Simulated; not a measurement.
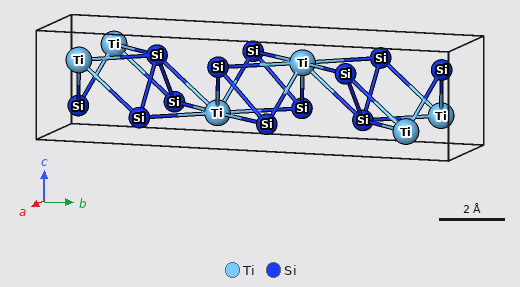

**Figure 1.** The structure (ball-and-stick view of the cell 2 times as large as that of the calculation, set on its symmetry axes, seen slightly off an axis). Near neighbours in the crystal (not all of them lie inside the picture): Ti has 10 Si at 2.49 to 2.78 Å; Si has 2 Si at 2.35 Å and 6 Ti at 2.49 to 2.78 Å; Si has 4 Si at 2.42 Å and 4 Ti at 2.62 to 2.63 Å.

# TiSi2: single-point calculation

System: TiSi2 (Cmcm, 6 atoms in the cell).
Method: DFT PBE, scalar-relativistic, plane waves, PAW, PAW set soft_1, no spin polarisation.

The structure derives from a Materials Project entry. Figures and captions count atoms from 1; the log counts them from 0 in places.

## Input
```yaml
crystal:
  lattice:
    - [1.7021356998, -6.7734856109, 0.0]
    - [1.7021356998, 6.7734856109, 0.0]
    - [0.0, 0.0, 3.4346998638]
  atoms:
    - { symbol: Ti, position: [0.8968075259, 0.1031924741, 0.75] }
    - { symbol: Ti, position: [0.1031924741, 0.8968075259, 0.25] }
    - { symbol: Si, position: [0.5591373592, 0.4408626408, 0.75] }
    - { symbol: Si, position: [0.4408626408, 0.5591373592, 0.25] }
    - { symbol: Si, position: [0.2498287182, 0.7501712818, 0.75] }
    - { symbol: Si, position: [0.7501712818, 0.2498287182, 0.25] }
basis:
  ecutwfc: 520.0
kpoints:
  mp_grid: { grid: [12, 12, 12] }
hamiltonian:
  xc: pbe
  pseudopotentials: { kind: paw, paw: { folder: soft_1 } }
scf:
  occupations: { method: gaussian, width: 0.15 }
output:
  forces: true
  stress: true
  eigenvalues: true
  write_density: true
  write_potential: true
  elf: true
  volumetric_format: npy
```

Command:
```bash
dft run input.yaml --threads 4 --pin off --max-ram 8192MiB --backend cpu --events-out ev --progress --plain --runs-dir out
```

## The program's output
```
basis.fft_grid_basis auto: the FFT boxes are laid along the combinations [[1, 1, 0], [0, 1, 0], [0, 0, 1]] of the cell's own vectors, 3.404, 6.984 and 3.435 Å long. The dense box has 27×54×27 points. Along the cell's own vectors, as sized, it would have 54×54×27, 2.00 times as many. Of the 8 symmetry operations that the crystal satisfies within crystal.symmetry.tolerance (time reversal apart; of a slab, those that keep its plane) the dense box along the cell's own vectors carries 8, and the one as laid loses 4 of those. basis.fft_grid_basis: typed keeps the cell's own vectors: state it where this run's energies or levels are differenced outside the engine with another run's, or held beside a run that keeps those vectors. Those combinations have planes normal to reciprocal vector 3, as the cell's own vectors have. Each planar average written beside output.write_density, output.write_potential has a row for each plane of the box: 27. The volumetric files lie along those combinations, not along the cell's own vectors: a cube or XSF file states them, and fields.json those of NumPy files.
Engine: dft, x86_64-unknown-linux-gnu
Pseudopotentials: kind: paw
Pseudopotential: Ti, paw, valence charge 12, recommended cutoff 420 eV (normal), [file]
Pseudopotential: Si, paw, valence charge 4, recommended cutoff 420 eV (normal), [file]
Functional definition: PBE
  parameter kappa = 0.804
  parameter beta = 0.06672455060314922
  exchange = pbe_x(kappa = kappa, mu = beta*pi^2/3)
  correlation = pbe_c(beta = beta)
Crystal: 6 atoms, lattice volume = 79.200 Å³
Basis set: ecut = 520 eV, 2111 PW (Γ), FFT grids on a1+a2, a2, a3, exchange–correlation on 54×108×54 points (8 copies of the dense FFT grid, shifted against one another)
Bands: 26, of which v1, the nominal top of the filled ones, is band 20 counted from 1 (19 counted from 0)
Symmetry: 8 space group operations
Space group: Cmcm (ITA 63), of the structure as read, at distance tolerance 4.3e-5 Å
k-points: 301 of 1728
Non-local potential: Ti, projectors of the file, l = 0: 3, l = 1: 2, l = 2: 3, l = 3: 1
Non-local potential: Si, projectors of the file, l = 0: 2, l = 1: 2, l = 2: 1
PAW form: soft (Blöchl's): semilocal exchange-correlation on the pseudo side does not see the compensation charge
PAW one-centre angular grid: Ti, 590 points (default); XC on 64 Gauss nodes
PAW one-centre angular grid: Si, 110 points (default); XC on 64 Gauss nodes
Initial density: superposition of atomic densities (chi_scale 0.1, normalization cell, long waves kept (reshape's long-wave potential 0.04 eV rms))
Initial wavefunctions: pseudopotential atomic-orbital guess
Functional: x = pbe(κ = 0.804, μ = 0.2195149727645171), c = pbe(β = 0.06672455060314922)
SCF iter   1: F=—  HF=-7546.246742 eV  |F-HF|=—  |Δ(HF+E_count)|=         —  Δρ=3.82e-2  dr2=2.86e0  ethr=3.10e-3  ⟨swp⟩=6.1  Hψ=37063  notcnv=0
preconditioner: auto → Kerker (q_TF=auto, 2.435 Å⁻¹)  [metal: Δε(μ)=0.012 eV  Ē_g=6.715 eV  σ=0.150 eV  W_gap=0.05  n_scr=18 (ndim 8)  ℏωp=20.4 eV  f_vac=0.000  D(μ)=1.49/eV (n_scr^D=4)]
SCF iter   2: F=—  HF=-7545.860240 eV  |F-HF|=—  |Δ(HF+E_count)|=   3.87e-1  Δρ=2.40e-2  dr2=1.15e0  ethr=3.10e-3  ⟨swp⟩=1.8  Hψ=10830  notcnv=0  defer=250
SCF iter   3: F=—  HF=-7545.603865 eV  |F-HF|=—  |Δ(HF+E_count)|=   2.56e-1  Δρ=2.75e-3  dr2=1.44e-2  ethr=2.87e-3  ⟨swp⟩=2.4  Hψ=12001  notcnv=0  defer=271
SCF iter   4: F=—  HF=-7545.601237 eV  |F-HF|=—  |Δ(HF+E_count)|=   2.63e-3  Δρ=1.12e-3  dr2=1.30e-3  ethr=3.60e-5  ⟨swp⟩=2.2  Hψ=12161  notcnv=0  defer=299
SCF iter   5: F=—  HF=-7545.601080 eV  |F-HF|=—  |Δ(HF+E_count)|=   1.56e-4  Δρ=2.73e-4  dr2=8.38e-5  ethr=3.26e-6  ⟨swp⟩=2.1  Hψ=9908  notcnv=0  defer=299
SCF iter   6: F=—  HF=-7545.601078 eV  |F-HF|=—  |Δ(HF+E_count)|=   2.20e-6  Δρ=4.46e-5  dr2=1.21e-6  ethr=2.09e-7  ⟨swp⟩=2.4  Hψ=11174  notcnv=0  defer=304
SCF iter   7: F=-7545.601078 eV  HF=-7545.601078 eV  |F-HF|=2.20e-8  |Δ(HF+E_count)|=   3.96e-7  Δρ=1.01e-5  dr2=4.88e-8  ethr=2.50e-10  ⟨swp⟩=13.4  Hψ=58253  notcnv=0
SCF 1 converged in 7 iterations: F = -7545.601078 eV  dr2 = 4.88e-8
  greatest PAW one-centre occupation: 0.999 electrons in one spin orbital (limit 2), on the Ti atom at site 1 (counted from 0), in its partial waves of l = 0
SCF converged after 7 iterations
Free energy (F): -7545.601078 eV
Harris-Foulkes:  -7545.601078 eV  (|F-HF|=2.20e-8)
Internal energy: -7545.584905 eV  (E = F + TS)
E sigma→0 (E₀):  -7545.592992 eV
Entropy (-TS):   -0.016173 eV (-2.695 meV/atom)
Fermi energy:    14.012991 eV
--- Per-component energies (eV) ---
  E_band       = -183.532082
  E_kinetic    = 747.543589
  E_local      = -2104.378842  (includes V_loc(G=0)·N_el)
  E_nonlocal   = 215.187468
  E_hartree    = 905.659210
  E_xc         = -469.313087
  E_vxc        = -497.069377  (∫ρ·V_xc dr)
  E_paw        = -4132.335037  (= ΣΔE_a)
  E_vpaw       = -356.134506  (= ΣTr[D̂ρ^β])
  E_aug_tail   = -0.000011  (compensation charges beyond the density's cutoff)
  E_ewald      = -2707.948196
  E_smearing   = -0.016173  (= −TS)
  E_closure    = 0.000000  (closes the sum)
  Σ components = -7545.601078   (vs F -7545.601078, Δ=0.00e0)
--- Forces (eV/Å), atoms counted from 1 ---
  atom   1  Ti     0.00000000     0.12876396     0.00000000
  atom   2  Ti     0.00000000    -0.12876396     0.00000000
  atom   3  Si     0.00000000    -0.03861755     0.00000000
  atom   4  Si     0.00000000     0.03861755     0.00000000
  atom   5  Si     0.00000000     0.01356979     0.00000000
  atom   6  Si     0.00000000    -0.01356979     0.00000000
  max |Σ_I F_I| component: 0.00e0 eV/Å
--- Stress (GPa, compression-positive) ---
       18.581877       0.000000       0.000000
        0.000000       6.021450       0.000000
        0.000000       0.000000      20.529422
  P = ⅓ Tr σ = 15.0442 GPa (150.442 kbar)
--- Band table (eV; the first three rows and the last of 301) ---
  k-point 0: bands = ["-42.5871", "-42.5761", "-19.0107", "-18.9234", "-18.9085", "-18.9074", "-18.9054", "-18.8794", "0.3799", "2.6813", "5.0541", "10.6643", "10.8527", "11.0484", "11.0590", "11.6017", "11.6332", "11.6697", "12.0625", "14.5976", "14.9392", "14.9808", "15.0997", "15.2392", "15.6232", "16.2409"]
  k-point 1: bands = ["-42.5865", "-42.5759", "-19.0087", "-18.9225", "-18.9193", "-18.9082", "-18.9007", "-18.8860", "0.4692", "2.7563", "5.1403", "9.7272", "10.5327", "11.0737", "11.1101", "11.6302", "11.6685", "12.0534", "12.1926", "14.3908", "14.6793", "14.8349", "15.3071", "15.6458", "15.9777", "16.2960"]
  k-point 2: bands = ["-42.5848", "-42.5753", "-19.0037", "-18.9396", "-18.9201", "-18.9072", "-18.9034", "-18.9003", "0.7351", "2.9807", "5.3851", "8.4492", "9.5277", "11.0610", "11.2534", "11.6303", "11.7677", "12.0164", "12.9033", "13.9778", "14.3796", "14.5323", "15.6552", "16.0304", "16.3229", "16.3463"]
  k-point 300: bands = ["-42.5753", "-42.5753", "-19.0133", "-19.0133", "-18.9257", "-18.9257", "-18.9067", "-18.9067", "3.7367", "3.7367", "4.5878", "4.5878", "10.1455", "10.1455", "10.3305", "10.3305", "11.9620", "11.9620", "13.2207", "13.2207", "14.5671", "14.5671", "15.9692", "15.9692", "16.6543", "16.6543"]
```

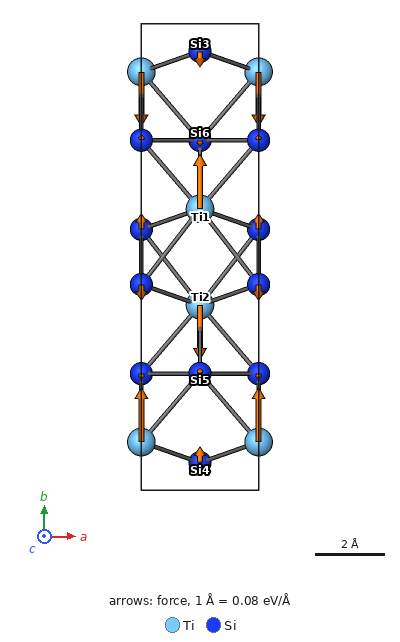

**Figure 2.** Forces on the atoms as orange arrows (ball-and-stick view of the cell 2 times as large as that of the calculation, set on its symmetry axes, along the c axis; atoms are numbered from 1 in the order of the input). The largest act on Ti1, Ti2 (0.13 eV/Å). The geometry is not a stationary point of this energy.

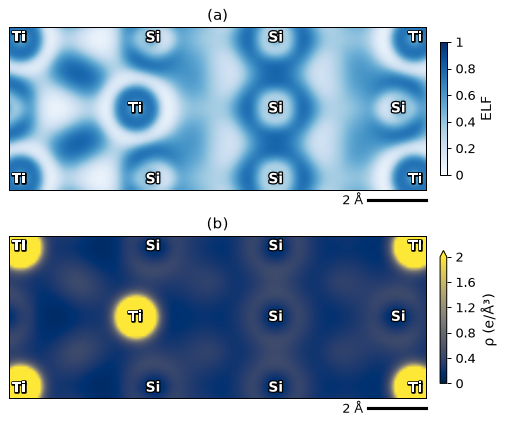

**Figure 3.** (a) electron localisation function; (b) valence electron density on the (101) plane of the conventional cell. Atoms in the plane: Ti and Si. Ti–Si (2.49 Å): ρ is about 0.36 e/Å³ halfway; the ELF is about 0.40 at the midpoint. Away from the nuclei the density in this plane falls to 0.11 e/Å³ at its lowest. The strong features right at Ti lie inside the PAW spheres (semicore, d or f shells) and say nothing about bonding. The fields are those of the smooth PAW valence density.

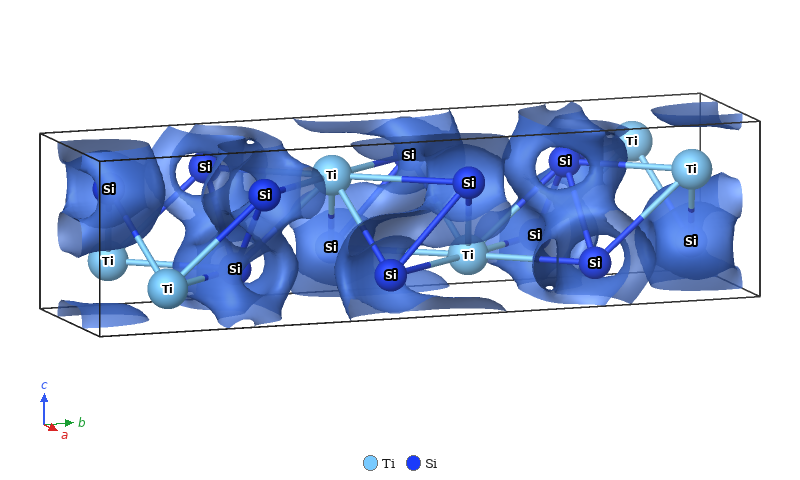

**Figure 4.** Isosurface of the electron localisation function at 0.65 (blue), seen slightly off an axis. Only the valence region is drawn (cores and ρ < 0.01 e/Å³ removed). Sticks mark near contacts. The outline is the cell set on symmetry axes. Ti–Si (2.49 Å): the ELF is about 0.40 at the midpoint.

## Results in brief

| quantity | value |
| --- | --- |
| outcome | converged |
| space group (tolerance 0.01 Å) | Cmcm (63) |
| electrons treated | 40 |
| free energy | −7545.6011 eV |
| Fermi energy | 14.013 eV |
| gap on the k-point mesh | none (metallic) |
| pressure | 15.04 GPa |
| largest force (length of the vector) | 0.129 eV/Å |
| hardware | 4 threads of AMD EPYC (Zen 3), 32 GiB of memory available, shared host |
| wall time | 11 s (CPU time 44 s) |
| peak memory | 0.92 GiB |
